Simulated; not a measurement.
**Lattice dynamics of GaN (Fm-3m)**

Aim: the vibrations of GaN (Fm-3m), their spectra, and whether the structure is stable.

Method: DFT LDA, scalar-relativistic, plane waves, PAW; PAW set soft_1.

### Step 1. Starting point

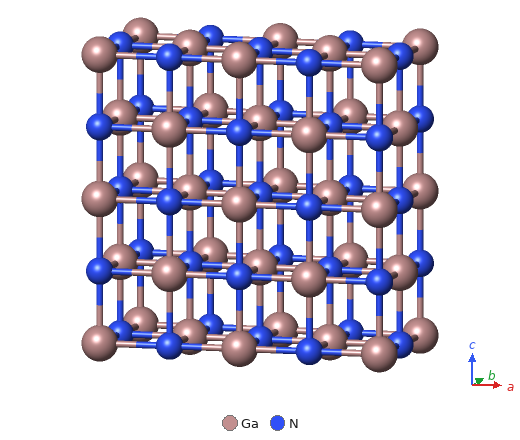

Start, viewed slightly off an axis; gallium pink, nitrogen blue. 2×1×2 cells are drawn. This picture shows the conventional cell, with its axes. Some periodic images of atoms are drawn too.

### Step 2. Coarse relaxation

The start is far from rest, so a relaxation with loose tolerances brings it close first.

The input, input.yaml:

```yaml
crystal:
  lattice:
    - [0.0, 2.135235, 2.135235]
    - [2.135235, 0.0, 2.135235]
    - [2.135235, 2.135235, 0.0]
  atoms:
    - { symbol: Ga, position: [0.0, 0.0, 0.0] }
    - { symbol: "N", position: [0.5, 0.5, 0.5] }
kpoints:
  mp_grid: { grid: [8, 8, 8] }
hamiltonian:
  xc: lda
  pseudopotentials: { kind: paw, paw: { folder: soft_1 }, xc_functional: pbe }
scf:
  occupations: { method: gaussian, width: 0.1 }
output:
  forces: true
  stress: true
  eigenvalues: true
relax:
  adjacent_minimum: "off"
  f_tol: 0.05
  max_steps: 80
  cell: { stress_tol: 0.5 }
```

Run with:

```console
> dft run input.yaml --threads 4 --pin off --max-ram 10240MiB --backend cpu --events-out ev --progress --plain --runs-dir out
```

Numbers of over 12 decimals in the logs are rounded to 6 here.

What it wrote:

```text
The last accepted step is kept in <dir> (removed where the run ends without a failure and the disk answers)
Engine: dft, aarch64-unknown-linux-gnu
Pseudopotentials: kind: paw
Pseudopotential: Ga, paw, valence charge 13, recommended cutoff 420 eV (normal), soft_1/Ga.paw
Pseudopotential: N, paw, valence charge 5, recommended cutoff 420 eV (normal), soft_1/N.paw
Functional definition: SPW92
[...]
--- Relaxed structure (4 steps of the walk, 4 accepted, 1 SCFs on fresh bases) ---
  F+E_penalty+E_count = -4081.21450233 eV   max|allowed force component| = 1.328e-29 eV/Å   (the final SCF, on the basis selected at the relaxed cell)
  cell:  # Å, volume = 18.2857 Å³
    - [0, 2.091032, 2.091032]
    - [2.091032, 0, 2.091032]
    - [2.091032, 2.091032, 0]
  atoms:
    - { symbol: Ga, position: [0, 0, 0] }
    - { symbol: N, position: [0.500000, 0.500000, 0.500000] }
[key lines of the parts left out:]
SCF converged after 6 iterations
Free energy (F): -4081.214502 eV
Fermi energy:    13.692864 eV
P = ⅓ Tr σ = -0.2077 GPa (-2.077 kbar)
```

Wall time 1.5 s (4 threads of Arm Neoverse V1, shared host); peak memory 0.28 GiB; 4.4 s of CPU time.

Step by step:

```
step  energy less that of the first step (eV)  largest force component (eV/Å)  pressure (GPa)  volume (Å³)
   1                                   0.0000                          0.0000          -13.64        19.47
   2                                  -0.0494                          0.0000           -5.07        18.68
   3                                  -0.0567                          0.0000            0.69        18.24
   4                                  -0.0567                          0.0000            0.01        18.29
  5*                                  -0.0545                          0.0000           -0.21        18.29
```

Relaxation steps marked * repeat the geometry before them on a plane-wave basis chosen anew for their cell, so energy and pressure can jump there.

The run keeps the 48 symmetry operations that it works with, so distortions that break them were not tested.

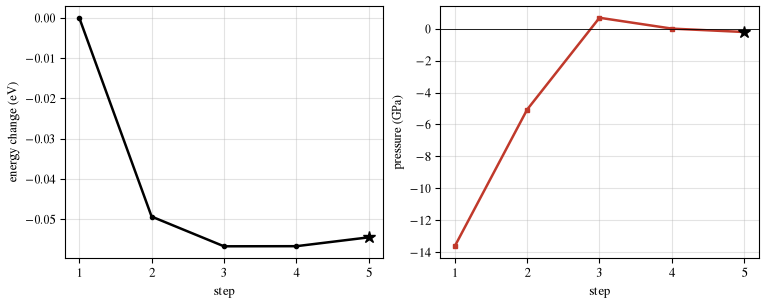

Energy and pressure along the relaxation. Stars mark steps on a basis chosen anew.

```
conventional cell, symmetrised  before  after  change
                         a (Å)   4.270  4.182  -2.1 %
                         b (Å)   4.270  4.182  -2.1 %
                         c (Å)   4.270  4.182  -2.1 %
              volume (Å³/atom)    9.74   9.14  -6.1 %
```

The relaxed structure:

```xyz
2
Lattice="0.0000 2.0910 2.0910 2.0910 0.0000 2.0910 2.0910 2.0910 0.0000" Properties=species:S:1:pos:R:3 pbc="T T T"
Ga    0.0000    0.0000    0.0000
N     2.0910    2.0910    2.0910
```

This step gave:

| Property | Result |
| --- | --- |
| pressure | -0.2077 GPa |
| volume per atom | 9.143 Å³ |
| gap on the k-mesh | 0.6158 eV |
| direct gap on mesh | 3.218 eV |

In this step the volume went from 9.74 to 9.14 Å³/atom.

### Step 3. Relaxation

The cell and atoms are relaxed, since residual forces and stress would shift the frequencies.

input.yaml, the sections that differ from step 2:

```yaml
crystal:
  lattice:
    - [0.0, 2.0910323435, 2.0910323435]
    - [2.0910323435, 0.0, 2.0910323435]
    - [2.0910323435, 2.0910323435, 0.0]
  atoms:
    - { symbol: Ga, position: [0.0, 0.0, 0.0] }
    - { symbol: "N", position: [0.5, 0.5, 0.5] }
kpoints:
  mp_grid: { grid: [12, 12, 12] }
scf:
  occupations: { method: gaussian, width: 0.02 }
relax:
  adjacent_minimum: "off"
  f_tol: 0.005
  max_steps: 80
  cell: { stress_tol: 0.05 }
# hamiltonian, output: as in step 2
```

What it wrote:

```text
[...]
Crystal: 2 atoms, lattice volume = 18.286 Å³
Basis set: ecut = 420 eV, 339 PW (Γ)
Bands: 13, of which v1, the nominal top of the filled ones, is band 9 counted from 1 (8 counted from 0)
Symmetry: 48 space group operations
[...]
k-points: 72 of 1728
[...]
k-point 71: bands = [... 5 lower, 2.3391, 7.8243, 7.8243, 8.5930, 18.6176, 23.4390, 23.8196, 23.8196]
--- Relaxed structure (3 steps of the walk, 3 accepted, 1 SCFs on fresh bases) ---
[...]
cell:  # Å, volume = 18.2733 Å³
    - [0, 2.090557, 2.090557]
    - [2.090557, 0, 2.090557]
    - [2.090557, 2.090557, 0]
  atoms:
    - { symbol: Ga, position: [0, 0, 0] }
    - { symbol: N, position: [0.5, 0.5, 0.5] }
[key lines of the parts left out:]
SCF converged after 7 iterations
Free energy (F): -4081.216111 eV
Fermi energy:    13.701910 eV
P = ⅓ Tr σ = -0.0027 GPa (-0.027 kbar)
```

The job ended after 2.1 s (4 threads; peak memory 0.29 GiB; 6.5 s of CPU time).

Little changed from the start: no atom moved by 0.005 Å and no cell edge by 0.1 %.

This step gave:

* pressure: -0.002651 GPa
* gap on the k-mesh: 0.6005 eV
* volume per atom: 9.137 Å³
* direct gap on mesh: 3.228 eV

In this step the volume went from 9.14 to 9.14 Å³/atom.

### Step 4. Relaxing to small forces for the phonons

Phonons need a cell at rest on their own settings, so the relaxation is repeated with tight tolerances on forces and stress on the k mesh and occupations of the first response run.

input.yaml, the sections that differ from step 3:

```yaml
crystal:
  lattice:
    - [0.0, 2.0905572122, 2.0905572122]
    - [2.0905572122, 0.0, 2.0905572122]
    - [2.0905572122, 2.0905572122, 0.0]
  atoms:
    - { symbol: Ga, position: [0.0, 0.0, 0.0] }
    - { symbol: "N", position: [0.5, 0.5, 0.5] }
scf:
  occupations: { method: fixed }
relax:
  adjacent_minimum: "off"
  f_tol: 0.001
  max_steps: 60
  cell: { stress_tol: 0.01 }
# kpoints, hamiltonian, output: as in step 3
```

What it wrote:

```text
[...]
Crystal: 2 atoms, lattice volume = 18.273 Å³
Basis set: ecut = 420 eV, 339 PW (Γ)
Bands: 13, of which v1, the nominal top of the filled ones, is band 9 counted from 1 (8 counted from 0)
Symmetry: 48 space group operations
[...]
k-points: 72 of 1728
[...]
k-point 71: bands = [... 5 lower, 2.3391, 7.8243, 7.8243, 8.5930, 18.6176, 23.4390, 23.8196, 23.8196]
--- Relaxed structure (1 steps of the walk, 1 accepted, 1 SCFs on fresh bases) ---
[...]
cell:  # Å, volume = 18.2733 Å³
    - [0.0, 2.0905572122, 2.0905572122]
    - [2.0905572122, 0.0, 2.0905572122]
    - [2.0905572122, 2.0905572122, 0.0]
  atoms:
    - { symbol: Ga, position: [0.0, 0.0, 0.0] }
    - { symbol: N, position: [0.500000, 0.500000, 0.500000] }
[key lines of the parts left out:]
SCF converged after 5 iterations
Free energy (F): -4081.216111 eV
Fermi energy:    13.401178 eV
P = ⅓ Tr σ = -0.0026 GPa (-0.026 kbar)
```

Wall time 1.3 s (4 threads); peak memory 0.28 GiB.

Little changed from the start: no atom moved by 0.005 Å and no cell edge by 0.1 %.

Numbers from this step:

* pressure: -0.002648 GPa

The forces vanish by symmetry and the pressure is -0.003 GPa, within the tolerances set. The cell now holds 9.14 Å³/atom.

### Step 5. Zone-centre response

The zone centre comes first: it holds the modes that light can see, as far as symmetry allows. The response to a homogeneous field gives the Born charges and the dielectric tensor.

input.yaml: that of step 4 with these lines changed.

```diff
@@ -16,9 +16,6 @@
 output:
-  forces: true
-  stress: true
   eigenvalues: true
-relax:
-  adjacent_minimum: "off"
-  f_tol: 0.001
-  max_steps: 60
-  cell: { stress_tol: 0.01 }
+phonons:
+  method: dfpt
+  dielectric: true
+  rigid_motions: translations
```

What it wrote:

```text
[...]
Crystal: 2 atoms, lattice volume = 18.273 Å³
Basis set: ecut = 420 eV, 339 PW (Γ), exchange–correlation on 40×40×40 points (8 copies of the dense FFT grid, shifted against one another)
Bands: 13, of which v1, the nominal top of the filled ones, is band 9 counted from 1 (8 counted from 0)
Symmetry: 48 space group operations
k-points: 163 of 1728 (irreducible under 8 space group operations, time reversal used)
[...]
SCF iter   1: F=—  HF=-4081.682520 eV  |F-HF|=—  |Δ(HF+E_count)|=         —  Δρ=1.15e-1  dr2=1.68e0  ethr=3.10e-3  ⟨swp⟩=4.0  Hψ=9546  notcnv=0  defer=259
[...]
SCF iter   8: F=-4081.216112 eV  HF=-4081.216112 eV  |F-HF|=1.82e-12  |Δ(HF+E_count)|=  2.21e-10  Δρ=3.15e-7  dr2=7.24e-12  ethr=1.00e-12  ⟨swp⟩=5.8  Hψ=13273  notcnv=0
SCF 1 converged in 8 iterations: F = -4081.216112 eV  dr2 = 7.24e-12
[...]
NSCF: frozen V_eff on 163 k-points
[...]
DFPT response loops at Γ: preconditioner auto → none (the input reference at scf.mixing.eps_inf says where Resta's filter doesn't serve); β = 0.50; Broyden in place of MSR1
── the response to a field inside a basis, on 12×12×12 k-points: an SCF that follows is theirs, and a resumed run solves both again ──
Bands: 10, of which v1, the nominal top of the filled ones, is band 9 counted from 1 (8 counted from 0)
k-points: 182 of 1728 (irreducible under 12 space group operations)
[...]
Eigensolver: Dense (182 Hₖ)
SCF iter   1: F=—  HF=-4081.218161 eV  |F-HF|=—  |Δ(HF+E_count)|=         —  Δρ=5.91e-4  dr2=1.18e-5  ethr=1.00e-1
[...]
SCF iter   4: F=-4081.218158 eV  HF=-4081.218158 eV  |F-HF|=7.17e-9  |Δ(HF+E_count)|=   1.21e-6  Δρ=1.61e-5  dr2=1.79e-8  ethr=1.34e-8
SCF 1 converged in 4 iterations: F = -4081.218158 eV  dr2 = 1.79e-8
[...]
SCF converged after 8 iterations
Free energy (F): -4081.216112 eV
[...]
Internal energy: -4081.216112 eV  (E = F + TS)
E sigma→0 (E₀):  -4081.216112 eV
Fermi energy:    13.401178 eV
[...]
--- Band table (eV; the first three rows and the last of 163) ---
  k-point 0: bands = [... 5 lower, -0.6427, 12.8326, 12.8326, 12.8326, 16.0602, 28.1403, 28.1403, 28.1403]
  k-point 1: bands = [... 5 lower, -0.6536, 11.9931, 12.8510, 12.8510, 16.7346, 26.1609, 27.6371, 27.6371]
  k-point 2: bands = [... 5 lower, -0.6548, 10.3544, 12.9061, 12.9061, 17.8227, 24.2469, 26.2324, 26.2324]
  k-point 162: bands = [... 5 lower, 2.3391, 7.8243, 7.8243, 8.5930, 18.6176, 23.4390, 23.8196, 23.8196]
--- Phonons (Γ-DFPT): 2 representative perturbations + reference, on 163 of 1728 k-points (Σ response iterations 7) ---
  k mesh reduced under 8 symmetry operations, with k and −k counted as one. Each operation leaves every solved perturbation unchanged. A smaller set is not considered because the run solves the response to a homogeneous field
  ASR residual: 2.791e-4 → 0.000e0 eV/Å²; symmetrization residual: 3.431e-7 eV/Å²
  ASR residual per site (eV/Å²): 2.79e-4 7.18e-5
  Γ frequencies (cm⁻¹): 0.00 0.00 0.00 257.21 257.21 257.21
  ε∞ (high-frequency dielectric tensor):
        7.917416    -0.000000     0.000000
       -0.000000     7.917416    -0.000000
        0.000000    -0.000000     7.917416
  ε⁰ (static dielectric tensor: ions relaxed, cell fixed):
       51.772309    -0.000000    -0.000000
       -0.000000    51.772309     0.000000
       -0.000000     0.000000    51.772309
  ε⁰ − ε∞ (ionic part):
       43.854892    -0.000000    -0.000000
       -0.000000    43.854892     0.000000
       -0.000000     0.000000    43.854892
  softest optical mode at Γ: 257.21 cm⁻¹; the repairs (sum rule, projections) moved no ω² at Γ by more than (1.20 cm⁻¹)²
  Born effective charges Z* (e; rows j = field, columns β = displacement):
    site 0:
         3.54496   -0.00000   -0.00000
        -0.00000    3.54496    0.00000
        -0.00000    0.00000    3.54496
    site 1:
        -3.54496    0.00000    0.00000
         0.00000   -3.54496   -0.00000
         0.00000   -0.00000   -3.54496
  Z* charge neutrality: 4.795e-4 e pre-enforcement
  solved inside a basis spanned on kpoints, on 12×12×12 k-points, its susceptibility summed on 16×16×16: ε∞ is read to err by 2.1e-2, Z* by 1.4e-2 e (field_mesh: kpoints solves on kpoints); Z* is corrected for what the basis lacks
  optical modes at Γ without the LO–TO term, one row a degenerate level:
      ω (cm⁻¹)  modes    IR ((D/Å)²/amu)
        257.21      3            74.5704
  optical modes at Γ + LO–TO along q̂ = [1.0000, 0.0000, 0.0000]:
      ω (cm⁻¹)  modes    IR ((D/Å)²/amu)
        257.21      2            49.7136
        657.72      1            24.8568
  optical modes at Γ + LO–TO along q̂ = [0.0000, 1.0000, 0.0000]:
      ω (cm⁻¹)  modes    IR ((D/Å)²/amu)
        257.21      2            49.7136
        657.72      1            24.8568
  optical modes at Γ + LO–TO along q̂ = [0.0000, 0.0000, 1.0000]:
      ω (cm⁻¹)  modes    IR ((D/Å)²/amu)
        257.21      2            49.7136
        657.72      1            24.8568
```

Run time: 20 s. Hardware: 4 threads; peak memory 0.57 GiB; 61 s of CPU time.

The column dr2 measures how far the density is from self-consistency, as an energy; F and HF (Harris–Foulkes) agree once it is small.

Numbers from this step:

```
sum-rule residual before enforcement             : 2.79e-4 eV/Å²
miss of the charge sum rule                      : 4.80e-4 e
estimated error of the dielectric tensor         : 0.02110
estimated error of the Born charges              : 0.01378 e
point group                                      : m-3m
highest optical zone-centre mode (no LO-TO term) : 257.2 cm⁻¹
lowest optical zone-centre mode                  : 257.2 cm⁻¹
mean high-frequency dielectric constant          : 7.917
largest Born charge in size (third of the trace) : 3.545 e
mean static dielectric constant                  : 51.77
highest mode moved by the LO-TO term             : 657.7 cm⁻¹
```

Without the LO-TO term. Patterns of degenerate modes are one choice out of their space. The modes at Γ (shares of kinetic energy by element, %):

```csv
mode,frequency (cm⁻¹),symmetry,Ga %,N %
1,0.0,acoustic,83,17
2,0.0,acoustic,83,17
3,0.0,acoustic,83,17
4,257.2,T1u,17,83
5,257.2,T1u,17,83
6,257.2,T1u,17,83
```

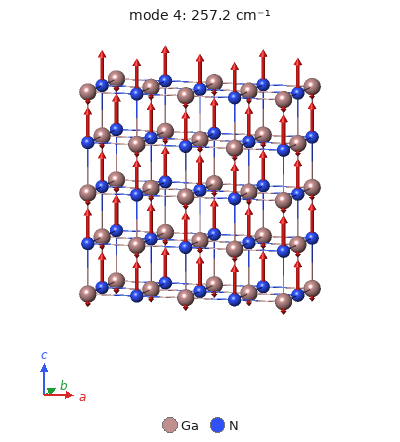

Displacement patterns of mode 4 at Γ; arrows are exaggerated. 2×1×2 conventional cells are drawn. Some periodic images of atoms are drawn too.

Optical modes at the zone centre, without and with the macroscopic field of the longitudinal modes; each column is sorted by frequency, so a row need not hold one and the same mode. Modes with and without the field, by row:

| rank among optical modes | no field (cm⁻¹) | q along (1, 0, 0) (cm⁻¹) |
| --- | --- | --- |
| 1 | 257.2 | 257.2 |
| 2 | 257.2 | 257.2 |
| 3 | 257.2 | 657.7 |

Born charge (rows field, columns displacement) (e), principal values of the symmetric part by kind of site:

```csv
atom,atoms with these values,low,middle,high,mean
Ga1,1,3.54,3.54,3.54,3.54
N2,1,-3.54,-3.54,-3.54,-3.54
```

In full for Ga1:

```
3.54 0.00 0.00
0.00 3.54 0.00
0.00 0.00 3.54
```

High-frequency dielectric tensor:

```
7.92 0.00 0.00
0.00 7.92 0.00
0.00 0.00 7.92
```

Static dielectric tensor (ions relaxed, fixed cell):

```
51.77  0.00  0.00
 0.00 51.77  0.00
 0.00  0.00 51.77
```

Transverse modes. Infrared lines, with heights relative to the strongest:

| position (cm⁻¹) | label | relative intensity |
| --- | --- | --- |
| 257 | T1u | 100 |

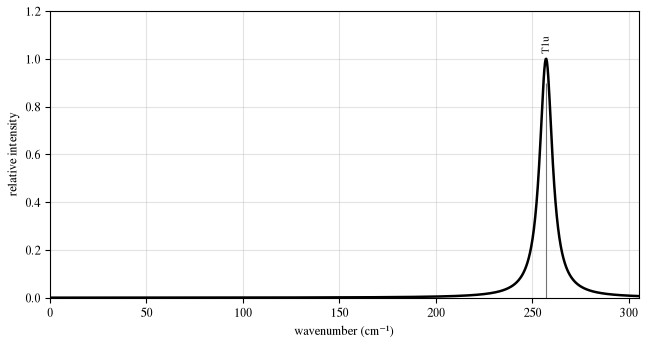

The infrared spectrum, broadened with Lorentzians of width 8 cm⁻¹; bars mark the lines.

Before it was imposed, the acoustic sum rule was missed by 2.8e-4 eV/Å² and the charge sum rule by 4.8e-4 e. Small misses are needed for a sound result but don't prove that mesh and cutoff are converged. The lowest optical mode is real, 257 cm⁻¹.

(Continued in part 2 of 2.)

[Logs are printed without paths, hosts, clocks, repeated set-up lines and the standing remarks that a program may print on its own settings, such as how far it seeks lower states.]

[Hosts, paths, dates, database ids (printed as entryN), source tags and the programs' standing remarks are cut or masked in the printed files.]
